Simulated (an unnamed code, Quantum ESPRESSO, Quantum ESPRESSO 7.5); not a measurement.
## The work function of Li(100), 7 layers, level by level

Aim: the work function of each face of Li(100), 7 layers, and how it moves with functional, pseudopotentials and boundary condition.

Method: plane-wave DFT, PBE, GBRV ultrasoft pseudopotentials (geometry and cross-check by the unnamed code with PAW datasets; geometry under PBE), in Quantum ESPRESSO 7.5.

**Measured values to reproduce.**

“Anisotropic work function of elemental crystals” (2019, arxiv:1902.07811) quotes from earlier work for Li (polycrystalline sample, no single face): work function, loosely compared (polycrystalline sample, no single face) 2.93 eV.

**1. The starting structure**

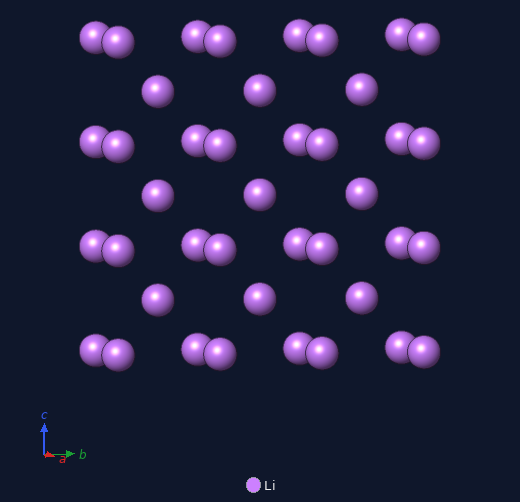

Start, viewed from the side, with the c axis up; lithium purple. 1×3×1 cells are drawn. Some periodic images of atoms are drawn too.

The cell holds 7 atoms: 7 Li. Cell: a = 3.490 Å, b = 3.490 Å, c = 26.470 Å, α = 90.0°, β = 90.0°, γ = 90.0°. It derives from Li. Vacuum lies along c.

**2. Relaxation with the unnamed code**

A relaxation in the unnamed code fixes the structure of this slab for the runs on it.

The input, input.yaml:

```yaml
crystal:
  lattice:
    - [3.49, 0.0, 0.0]
    - [0.0, 3.49, 0.0]
    - [0.0, 0.0, 26.47]
  atoms:
    - { symbol: Li, position: [0.0, 0.0, 0.3022289384] }
    - { symbol: Li, position: [0.5, 0.5, 0.3681526256] }
    - { symbol: Li, position: [0.0, 0.0, 0.4340763128] }
    - { symbol: Li, position: [0.5, 0.5, 0.5] }
    - { symbol: Li, position: [0.0, 0.0, 0.5659236872] }
    - { symbol: Li, position: [0.5, 0.5, 0.6318473744] }
    - { symbol: Li, position: [0.0, 0.0, 0.6977710616] }
kpoints:
  mp_grid: { grid: [8, 8, 1] }
hamiltonian:
  xc: pbe
scf:
  occupations: { method: fermi_dirac, width: 0.1 }
  convergence: { dr2_threshold: 1.0e-08 }
efield:
  axis: 3
  dipole_correction: true
  ramp_position: 0.97
  ramp_width: 0.04
relax:
  f_tol: 0.01
  constraints: [{ sites: [2, 3, 4] }]
output:
  write_potential: true
  write_density: true
  volumetric_format: npy
```

Run with:

```console
$ dft run input.yaml --threads 2 --pin off --max-ram 4096MiB --backend cpu --events-out ev --progress --plain --runs-dir out
```

Numbers of over 12 decimals in the logs are rounded to 6 here.

Log:

```text
Engine: dft, aarch64-unknown-linux-gnu
Pseudopotentials: kind: paw
Pseudopotential: Li, paw, valence charge 3, recommended cutoff 420 eV (normal), Li.paw
Functional definition: PBE
  parameter kappa = 0.804
  parameter beta = 0.066725
  exchange = pbe_x(kappa = kappa, mu = beta*pi^2/3)
  correlation = pbe_c(beta = beta)
Crystal: 7 atoms, lattice volume = 322.407 Å³
Basis set: ecut = 420 eV, 6221 PW (Γ), exchange–correlation on 48×48×360 points (8 copies of the dense FFT grid, shifted against one another)
Bands: 18, of which v1, the nominal top of the filled ones, is band 11 counted from 1 (10 counted from 0)
Symmetry: 8 space group operations
k-points: 15 of 64
Non-local potential: Li, projectors of the file, l = 0: 3, l = 1: 2, l = 2: 1
PAW form: soft (Blöchl's): semilocal exchange-correlation on the pseudo side does not see the compensation charge
PAW one-centre angular grid: Li, 110 points (default); XC on 64 Gauss nodes
Initial density: superposition of atomic densities (neutral atoms: chi_scale 0, normalization atom), corrected by the library's trained network
Initial wavefunctions: pseudopotential atomic-orbital guess
Functional: x = pbe(κ = 0.804, μ = 0.219515), c = pbe(β = 0.066725)
SCF iter   1: F=—  HF=-1432.158801 eV  |F-HF|=—  |Δ(HF+E_count)|=         —  Δρ=6.50e-4  dr2=4.74e-2  ethr=1.77e-3  p=-0.001 e·Å  D=-3.16e-4 V/Å  ΔV_dip=0.01 eV  dr2_dipole=8.53e-5  V_vac-E_F(+/−)=2.89/2.88 eV  ⟨swp⟩=8.1  Hψ=1758  notcnv=0
efield: sawtooth ramp at fractional position 0.9700 (set: `efield.ramp_position`, or a place that a band, a saddle search or an elastic batch's reference lends), width 0.0400; the density the first Hamiltonian is built on has a dipole p = -0.001 e·Å; the dipole correction subtracts the counter field D = -3.16e-4 V/Å, which shifts the + side's vacuum level by +0.01 eV against the − side's; the planar-averaged density in the ramp window peaks in size at 3.7e-5 e/Å³
preconditioner: auto → LDOS  [metal: Δε(μ)=0.016 eV  Ē_g=3.475 eV  σ=0.100 eV  W_gap=0.04  n_scr=14 (ndim 8)  ℏωp=5.5 eV  f_vac=0.439  D(μ)=3.77/eV (n_scr^D=12)  β→1.0]
SCF iter   2: F=—  HF=-1432.155227 eV  |F-HF|=—  |Δ(HF+E_count)|=   3.57e-3  Δρ=1.96e-4  dr2=6.02e-4  ethr=2.26e-4  p=-0.000 e·Å  D=-4.33e-5 V/Å  ΔV_dip=0.00 eV  dr2_dipole=1.09e-6  V_vac-E_F(+/−)=3.02/3.02 eV  ⟨swp⟩=1.5  Hψ=407  notcnv=0
SCF iter   3: F=—  HF=-1432.155375 eV  |F-HF|=—  |Δ(HF+E_count)|=   1.48e-4  Δρ=4.29e-5  dr2=3.43e-5  ethr=2.87e-6  p=-0.000 e·Å  D=-1.10e-5 V/Å  ΔV_dip=0.00 eV  dr2_dipole=8.98e-8  V_vac-E_F(+/−)=3.03/3.03 eV  ⟨swp⟩=1.7  Hψ=309  notcnv=0
SCF iter   4: F=—  HF=-1432.155289 eV  |F-HF|=—  |Δ(HF+E_count)|=   8.58e-5  Δρ=9.86e-6  dr2=1.35e-6  ethr=1.63e-7  p=-0.000 e·Å  D=-2.45e-7 V/Å  ΔV_dip=0.00 eV  dr2_dipole=2.53e-10  V_vac-E_F(+/−)=3.04/3.04 eV  ⟨swp⟩=1.7  Hψ=289  notcnv=0
SCF iter   5: F=—  HF=-1432.155294 eV  |F-HF|=—  |Δ(HF+E_count)|=   5.38e-6  Δρ=2.66e-6  dr2=1.22e-7  ethr=6.41e-9  p=0.000 e·Å  D=3.12e-6 V/Å  ΔV_dip=-0.00 eV  dr2_dipole=4.58e-13  V_vac-E_F(+/−)=3.04/3.04 eV  ⟨swp⟩=1.9  Hψ=313  notcnv=0
SCF iter   6: F=-1432.155295 eV  HF=-1432.155295 eV  |F-HF|=1.72e-9  |Δ(HF+E_count)|=   4.46e-8  Δρ=5.80e-7  dr2=2.82e-9  ethr=4.76e-11  p=0.000 e·Å  D=4.17e-6 V/Å  ΔV_dip=-0.00 eV  dr2_dipole=4.53e-14  V_vac-E_F(+/−)=3.04/3.04 eV  ⟨swp⟩=5.9  Hψ=1315  notcnv=0
SCF 1 converged in 6 iterations: F = -1432.155295 eV  dr2 = 2.82e-9
  greatest PAW one-centre occupation: 1.000 electrons in one spin orbital (limit 2), on the Li atom at site 6 (counted from 0), in its partial waves of l = 0
relax step   1: F+E_penalty+E_count = -1432.15529452 eV  Δ(F+E_penalty+E_count) = +0.000e0 eV  max|allowed force component| = 6.794e-2 eV/Å  Δτ_max = 0.0000 Å  (6 SCF iters, accepted)
Initial density: handed on by an earlier stage of this run
Initial wavefunctions: those handed on with the density
iter 1 solved again at ethr=5.78e-4 eV; its pass at ethr=3.10e-3 eV (dr2=1.21e-1 eV) is discarded
SCF iter   1: F=—  HF=-1432.168525 eV  |F-HF|=—  |Δ(HF+E_count)|=         —  Δρ=1.10e-3  dr2=1.16e-1  ethr=5.78e-4  p=0.000 e·Å  D=3.89e-6 V/Å  ΔV_dip=-0.00 eV  dr2_dipole=5.16e-11  V_vac-E_F(+/−)=3.05/3.05 eV  ⟨swp⟩=1.0  Hψ=1188  notcnv=0
efield: sawtooth ramp at fractional position 0.9700 (set: `efield.ramp_position`, or a place that a band, a saddle search or an elastic batch's reference lends), width 0.0400; the density the first Hamiltonian is built on has a dipole p = 0.000 e·Å; the dipole correction subtracts the counter field D = 3.89e-6 V/Å, which shifts the + side's vacuum level by -0.00 eV against the − side's; the planar-averaged density in the ramp window peaks in size at 2.0e-6 e/Å³
preconditioner: auto → LDOS  [metal: Δε(μ)=0.008 eV  Ē_g=3.508 eV  σ=0.100 eV  W_gap=0.02  n_scr=14 (ndim 8)  ℏωp=5.5 eV  f_vac=0.440  D(μ)=3.83/eV (n_scr^D=12)  β→1.0]
SCF iter   2: F=—  HF=-1432.160695 eV  |F-HF|=—  |Δ(HF+E_count)|=   7.83e-3  Δρ=3.26e-4  dr2=6.62e-4  ethr=5.53e-4  p=0.000 e·Å  D=6.56e-6 V/Å  ΔV_dip=-0.00 eV  dr2_dipole=4.89e-8  V_vac-E_F(+/−)=3.00/3.00 eV  ⟨swp⟩=1.3  Hψ=284  notcnv=0
SCF iter   3: F=—  HF=-1432.161025 eV  |F-HF|=—  |Δ(HF+E_count)|=   3.29e-4  Δρ=8.32e-5  dr2=1.07e-4  ethr=3.15e-6  p=0.000 e·Å  D=3.25e-6 V/Å  ΔV_dip=-0.00 eV  dr2_dipole=4.54e-9  V_vac-E_F(+/−)=3.01/3.01 eV  ⟨swp⟩=2.1  Hψ=350  notcnv=0
SCF iter   4: F=—  HF=-1432.161040 eV  |F-HF|=—  |Δ(HF+E_count)|=   1.50e-5  Δρ=2.01e-5  dr2=4.36e-6  ethr=5.08e-7  p=0.000 e·Å  D=3.80e-6 V/Å  ΔV_dip=-0.00 eV  dr2_dipole=1.60e-10  V_vac-E_F(+/−)=3.02/3.02 eV  ⟨swp⟩=1.3  Hψ=274  notcnv=0
SCF iter   5: F=—  HF=-1432.160959 eV  |F-HF|=—  |Δ(HF+E_count)|=   8.08e-5  Δρ=4.50e-6  dr2=2.91e-7  ethr=2.08e-8  p=0.000 e·Å  D=4.25e-6 V/Å  ΔV_dip=-0.00 eV  dr2_dipole=2.99e-11  V_vac-E_F(+/−)=3.02/3.02 eV  ⟨swp⟩=2.0  Hψ=328  notcnv=0
SCF iter   6: F=—  HF=-1432.160959 eV  |F-HF|=—  |Δ(HF+E_count)|=   1.52e-7  Δρ=1.19e-6  dr2=1.85e-8  ethr=1.38e-9  p=0.000 e·Å  D=4.21e-6 V/Å  ΔV_dip=-0.00 eV  dr2_dipole=2.51e-12  V_vac-E_F(+/−)=3.02/3.02 eV  ⟨swp⟩=1.9  Hψ=324  notcnv=0
SCF iter   7: F=-1432.160959 eV  HF=-1432.160959 eV  |F-HF|=1.26e-9  |Δ(HF+E_count)|=   5.13e-9  Δρ=2.86e-7  dr2=1.01e-9  ethr=4.76e-11  p=0.000 e·Å  D=4.17e-6 V/Å  ΔV_dip=-0.00 eV  dr2_dipole=4.94e-13  V_vac-E_F(+/−)=3.02/3.02 eV  ⟨swp⟩=6.7  Hψ=1143  notcnv=0
SCF 2 converged in 7 iterations: F = -1432.160959 eV  dr2 = 1.01e-9
relax step   2: F+E_penalty+E_count = -1432.16095884 eV  Δ(F+E_penalty+E_count) = -5.664e-3 eV  max|allowed force component| = 1.563e-2 eV/Å  Δτ_max = 0.0770 Å  (7 SCF iters, accepted)
SCF iter   1: F=—  HF=-1432.163289 eV  |F-HF|=—  |Δ(HF+E_count)|=         —  Δρ=5.34e-4  dr2=2.37e-2  ethr=1.68e-3  p=0.000 e·Å  D=4.84e-6 V/Å  ΔV_dip=-0.00 eV  dr2_dipole=2.87e-10  V_vac-E_F(+/−)=3.03/3.03 eV  ⟨swp⟩=2.0  Hψ=637  notcnv=0
efield: sawtooth ramp at fractional position 0.9700 (set: `efield.ramp_position`, or a place that a band, a saddle search or an elastic batch's reference lends), width 0.0400; the density the first Hamiltonian is built on has a dipole p = 0.000 e·Å; the dipole correction subtracts the counter field D = 4.84e-6 V/Å, which shifts the + side's vacuum level by -0.00 eV against the − side's; the planar-averaged density in the ramp window peaks in size at 2.0e-6 e/Å³
preconditioner: auto → LDOS  [metal: Δε(μ)=0.012 eV  Ē_g=3.508 eV  σ=0.100 eV  W_gap=0.03  n_scr=14 (ndim 8)  ℏωp=5.5 eV  f_vac=0.448  D(μ)=3.82/eV (n_scr^D=12)  β→1.0]
SCF iter   2: F=—  HF=-1432.161826 eV  |F-HF|=—  |Δ(HF+E_count)|=   1.46e-3  Δρ=1.64e-4  dr2=1.31e-4  ethr=1.13e-4  p=0.000 e·Å  D=4.56e-6 V/Å  ΔV_dip=-0.00 eV  dr2_dipole=6.02e-9  V_vac-E_F(+/−)=3.00/3.00 eV  ⟨swp⟩=1.3  Hψ=397  notcnv=0
SCF iter   3: F=—  HF=-1432.161929 eV  |F-HF|=—  |Δ(HF+E_count)|=   1.04e-4  Δρ=4.48e-5  dr2=2.70e-5  ethr=6.22e-7  p=0.000 e·Å  D=3.36e-6 V/Å  ΔV_dip=-0.00 eV  dr2_dipole=2.69e-9  V_vac-E_F(+/−)=3.01/3.01 eV  ⟨swp⟩=1.9  Hψ=347  notcnv=0
SCF iter   4: F=—  HF=-1432.161829 eV  |F-HF|=—  |Δ(HF+E_count)|=   9.98e-5  Δρ=1.72e-5  dr2=3.04e-6  ethr=1.29e-7  p=0.000 e·Å  D=4.06e-6 V/Å  ΔV_dip=-0.00 eV  dr2_dipole=6.10e-11  V_vac-E_F(+/−)=3.01/3.01 eV  ⟨swp⟩=1.7  Hψ=292  notcnv=0
SCF iter   5: F=—  HF=-1432.161834 eV  |F-HF|=—  |Δ(HF+E_count)|=   5.06e-6  Δρ=3.22e-6  dr2=1.32e-7  ethr=1.45e-8  p=0.000 e·Å  D=4.17e-6 V/Å  ΔV_dip=-0.00 eV  dr2_dipole=4.77e-12  V_vac-E_F(+/−)=3.01/3.01 eV  ⟨swp⟩=1.7  Hψ=283  notcnv=0
SCF iter   6: F=-1432.161835 eV  HF=-1432.161835 eV  |F-HF|=6.78e-11  |Δ(HF+E_count)|=   5.82e-8  Δρ=5.79e-7  dr2=6.06e-9  ethr=4.76e-11  p=0.000 e·Å  D=4.21e-6 V/Å  ΔV_dip=-0.00 eV  dr2_dipole=7.37e-15  V_vac-E_F(+/−)=3.02/3.02 eV  ⟨swp⟩=7.5  Hψ=1204  notcnv=0
SCF 3 converged in 6 iterations: F = -1432.161835 eV  dr2 = 6.06e-9
  greatest PAW one-centre occupation: 1.000 electrons in one spin orbital (limit 2), on the Li atom at site 0 (counted from 0), in its partial waves of l = 0
relax step   3: F+E_penalty+E_count = -1432.16183454 eV  Δ(F+E_penalty+E_count) = -8.757e-4 eV  max|allowed force component| = 8.116e-3 eV/Å  Δτ_max = 0.0403 Å  (6 SCF iters, accepted)
SCF iter   1: F=—  HF=-1432.162220 eV  |F-HF|=—  |Δ(HF+E_count)|=         —  Δρ=1.97e-4  dr2=2.28e-3  ethr=1.93e-4  p=0.000 e·Å  D=4.54e-6 V/Å  ΔV_dip=-0.00 eV  dr2_dipole=8.88e-11  V_vac-E_F(+/−)=3.02/3.02 eV  ⟨swp⟩=2.1  Hψ=647  notcnv=0
efield: sawtooth ramp at fractional position 0.9700 (set: `efield.ramp_position`, or a place that a band, a saddle search or an elastic batch's reference lends), width 0.0400; the density the first Hamiltonian is built on has a dipole p = 0.000 e·Å; the dipole correction subtracts the counter field D = 4.54e-6 V/Å, which shifts the + side's vacuum level by -0.00 eV against the − side's; the planar-averaged density in the ramp window peaks in size at 2.3e-6 e/Å³
preconditioner: auto → LDOS  [metal: Δε(μ)=0.013 eV  Ē_g=3.505 eV  σ=0.100 eV  W_gap=0.03  n_scr=14 (ndim 8)  ℏωp=5.5 eV  f_vac=0.450  D(μ)=3.82/eV (n_scr^D=12)  β→1.0]
SCF iter   2: F=—  HF=-1432.162044 eV  |F-HF|=—  |Δ(HF+E_count)|=   1.77e-4  Δρ=6.28e-5  dr2=1.79e-5  ethr=1.09e-5  p=0.000 e·Å  D=3.78e-6 V/Å  ΔV_dip=-0.00 eV  dr2_dipole=1.28e-11  V_vac-E_F(+/−)=3.01/3.01 eV  ⟨swp⟩=1.0  Hψ=390  notcnv=0
SCF iter   3: F=—  HF=-1432.161953 eV  |F-HF|=—  |Δ(HF+E_count)|=   9.10e-5  Δρ=1.68e-5  dr2=3.78e-6  ethr=8.50e-8  p=0.000 e·Å  D=3.79e-6 V/Å  ΔV_dip=-0.00 eV  dr2_dipole=3.54e-10  V_vac-E_F(+/−)=3.01/3.01 eV  ⟨swp⟩=1.9  Hψ=346  notcnv=0
SCF iter   4: F=—  HF=-1432.161955 eV  |F-HF|=—  |Δ(HF+E_count)|=   2.33e-6  Δρ=4.06e-6  dr2=1.69e-7  ethr=1.80e-8  p=0.000 e·Å  D=4.09e-6 V/Å  ΔV_dip=-0.00 eV  dr2_dipole=4.06e-13  V_vac-E_F(+/−)=3.01/3.01 eV  ⟨swp⟩=1.8  Hψ=290  notcnv=0
SCF iter   5: F=—  HF=-1432.161955 eV  |F-HF|=—  |Δ(HF+E_count)|=   6.23e-8  Δρ=8.01e-7  dr2=1.26e-8  ethr=4.76e-11  p=0.000 e·Å  D=4.22e-6 V/Å  ΔV_dip=-0.00 eV  dr2_dipole=1.45e-12  V_vac-E_F(+/−)=3.01/3.01 eV  ⟨swp⟩=7.6  Hψ=1203  notcnv=0
SCF iter   6: F=-1432.161955 eV  HF=-1432.161955 eV  |F-HF|=1.73e-9  |Δ(HF+E_count)|=   3.51e-9  Δρ=2.40e-7  dr2=7.87e-10  ethr=4.76e-11  p=0.000 e·Å  D=4.20e-6 V/Å  ΔV_dip=-0.00 eV  dr2_dipole=1.89e-14  V_vac-E_F(+/−)=3.01/3.01 eV  ⟨swp⟩=6.6  Hψ=1019  notcnv=0
SCF 4 converged in 6 iterations: F = -1432.161955 eV  dr2 = 7.87e-10
relax step   4: F+E_penalty+E_count = -1432.16195495 eV  Δ(F+E_penalty+E_count) = -1.204e-4 eV  max|allowed force component| = 3.251e-4 eV/Å  Δτ_max = 0.0190 Å  (6 SCF iters, accepted)
NSCF: frozen V_eff on 15 k-points
the band table was solved once a step of the walk had ended and its energy, with any forces and stress, was formed, with the checks that follow a solve (1779 applications of the Hamiltonian). They found nothing against the state; the energy, forces and stress were not computed again (output.eigenvalues in the input reference)
WARN: The output density's exchange-correlation potential varies sharply where the density is thin. Do not read a vacuum level from v_tot or v_xc, or from such a field of the output density. On a cell that repeats whose density bears no net charge and no dipole along the vacuum's axis use v_es (v_loc + v_h of the components); under efield.dipole_correction with no amplitude use v_es + v_field, which holds any externa [...]
SCF converged after 6 iterations
Free energy (F): -1432.161955 eV
Harris-Foulkes:  -1432.161955 eV  (|F-HF|=1.73e-9)
Internal energy: -1432.041060 eV  (E = F + TS)
E sigma→0 (E₀):  -1432.101508 eV
Entropy (-TS):   -0.120894 eV (-17.271 meV/atom)
Fermi energy:    -1.118954 eV
Dipole field:    D = 0.000004 V/Å  (p = 0.000007 e·Å, saw-weighted, corrected)
Work function:   Φ+ = 3.0142 eV   Φ− = 3.0143 eV
Levels:          The Fermi level and band energies are counted from a zero that moves with the ramp; work functions are not
--- Per-component energies (eV) ---
  E_band       = -687.540259
  E_kinetic    = 146.418886
  E_local      = -5313.798622  (includes V_loc(G=0)·N_el)
  E_nonlocal   = -232.921539
  E_hartree    = 2445.026541
  E_xc         = -69.085439
  E_vxc        = -88.885947  (∫ρ·V_xc dr)
  E_paw        = -146.996004  (= ΣΔE_a)
  E_vpaw       = -88.407368  (= ΣTr[D̂ρ^β])
  E_aug_tail   = 0.000088  (compensation charges beyond the density's cutoff)
  E_efield     = 0.000000  (sawtooth field / dipole correction)
  E_vefield    = -0.000023  (∫n·V_field dr)
  E_ewald      = 1739.315028
  E_smearing   = -0.120894  (= −TS)
  E_closure    = -0.000000  (closes the sum)
  Σ components = -1432.161955   (vs F -1432.161955, Δ=0.00e0)
--- Forces (eV/Å), atoms counted from 1 ---
  atom   1  Li    -0.00000000     0.00000000     0.00004746
  atom   2  Li     0.00000000     0.00000000    -0.00032512
  atom   3  Li    -0.00000000     0.00000000     0.01833081
  atom   4  Li     0.00000000     0.00000000    -0.00000007
  atom   5  Li     0.00000000     0.00000000    -0.01833069
  atom   6  Li     0.00000000     0.00000000     0.00032496
  atom   7  Li    -0.00000000     0.00000000    -0.00004730
  max |Σ_I F_I| component: 4.22e-8 eV/Å
--- Band table (eV; the first three rows and the last of 15) ---
  k-point 0: bands = [... 7 lower, -4.5346, -4.1000, -3.3608, -2.3971, -1.3382, -0.3437, 0.8495, 1.8160, ... 3 higher]
  k-point 1: bands = [... 7 lower, -4.3897, -3.9554, -3.2149, -2.2522, -1.1917, -0.1975, 0.9835, 1.9437, ... 3 higher]
  k-point 2: bands = [... 7 lower, -3.9532, -3.5212, -2.7810, -1.8318, -0.7962, 0.1083, 0.7278, 1.4570, ... 3 higher]
  k-point 14: bands = [... 7 lower, -0.7739, -0.7739, -0.2374, -0.2374, 0.7663, 0.7663, 1.9180, 1.9568, ... 3 higher]
--- Relaxed structure (4 steps of the walk, 4 accepted, 0 SCFs on fresh bases) ---
  F+E_penalty+E_count = -1432.16195495 eV   max|allowed force component| = 3.251e-4 eV/Å
  atoms:
    - { symbol: Li, position: [0, 0.0, 0.306102] }
    - { symbol: Li, position: [0.5, 0.5, 0.372340] }
    - { symbol: Li, position: [0.0, 0.0, 0.434076] }
    - { symbol: Li, position: [0.5, 0.5, 0.5] }
    - { symbol: Li, position: [0.0, 0.0, 0.5659236872] }
    - { symbol: Li, position: [0.5, 0.5, 0.627660] }
    - { symbol: Li, position: [0, 0.0, 0.693898] }
```

It took 44 s on 2 threads of Arm Neoverse N1, shared host; peak memory 0.41 GiB.

Step by step:

```csv
step,energy less that of the first step (eV),largest force component (eV/Å)
1,0.0000,0.0679
2,-0.0057,0.0156
3,-0.0065,0.0081
4,-0.0067,0.0003
```

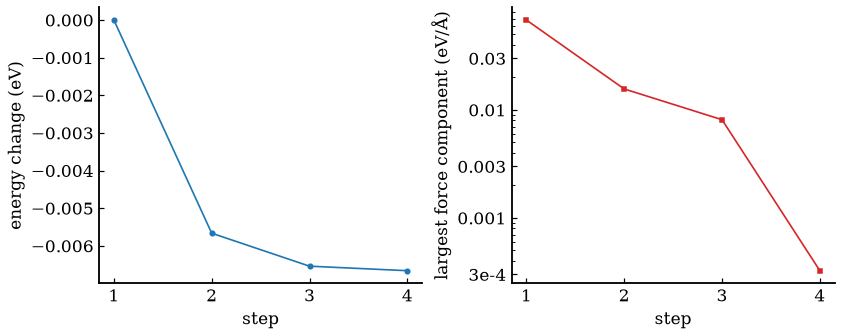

Energy and largest force along the relaxation.

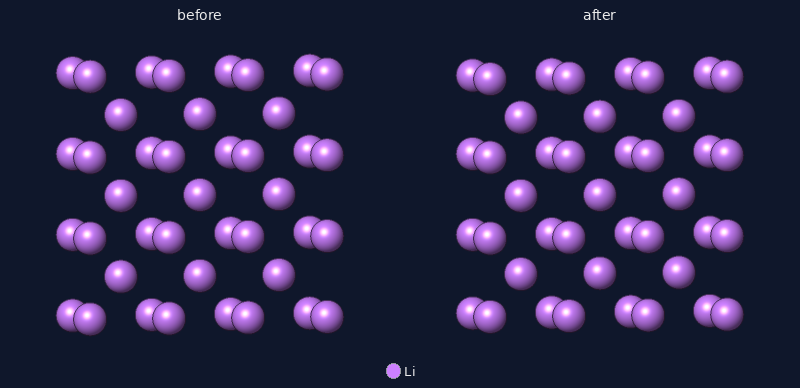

Before and after, at one scale.

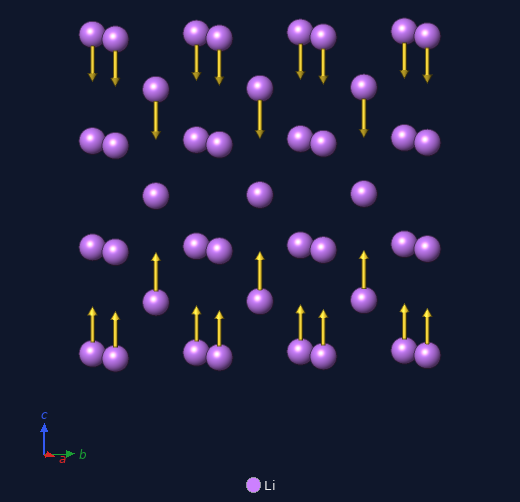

Displacements in the relaxation, exaggerated; the longest in the cell stands for 0.11 Å. 1×3×1 cells are drawn. Some periodic images of atoms are drawn too.

The atoms that moved most (Å):

```csv
atom,dx,dy,dz,length
Li2,0.000,0.000,0.111,0.111
Li6,0.000,0.000,-0.111,0.111
Li7,0.000,0.000,-0.103,0.103
Li1,0.000,0.000,0.103,0.103
```

 Held were the atoms numbered 3, 4 and 5; the forces quoted are those on the free ones.

Numbers from this step:

- free energy: -1432.1620 eV
- energy at zero smearing: -1432.1015 eV
- smearing term TS: 0.1209 eV
- Fermi energy: -1.119 eV
- symmetry operations: 8
- work function of the upper face: 3.014 eV
- work function of the lower face: 3.014 eV
- dipole along the normal: 7.22e-6 e·Å

(Continued in part 2 of 5.)

[Logs are printed without paths, hosts, clocks, repeated set-up lines and the standing remarks that a program may print on its own settings, such as how far it seeks lower states.]

[Hosts, paths, dates, database ids (printed as entryN), source tags and the programs' standing remarks are cut or masked in the printed files.]

[Maps of the electrostatic potential energy from the unnamed code leave out the sawtooth potential of an applied field or a dipole correction, so their vacuum need not be flat; planar profiles and work functions include it.]
